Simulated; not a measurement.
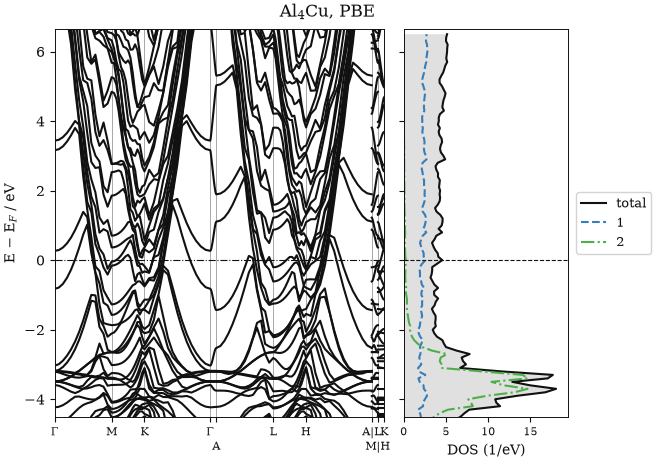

Band structure and density of states. Energies are counted from the Fermi level. The partial curves are projected on Löwdin-orthogonalised atomic shells.

Structure: Al4Cu, space group P-6m2 (No. 187), 10 atoms in the cell.

Method: DFT PBE, scalar-relativistic, plane waves, PAW, no spin polarisation, 18×18×2 k mesh, 420 eV cutoff.

**The numbered curves are projections. Which is which? The candidates: Al 3p, Cu 3d.**

1 is Al 3p; 2 is Cu 3d.

**Metal, semiconductor or insulator?**

A metal: 8 bands cross the Fermi level along this path.

The structure is an invented one, so it need not be a known or stable phase.

Run time: the PBE single point behind this (10 atoms in its input) took 3.8 min of wall time on one thread of Intel Xeon at 2.7 GHz, with a peak memory of 0.95 GiB. The host was shared with other jobs. The program was a development build.
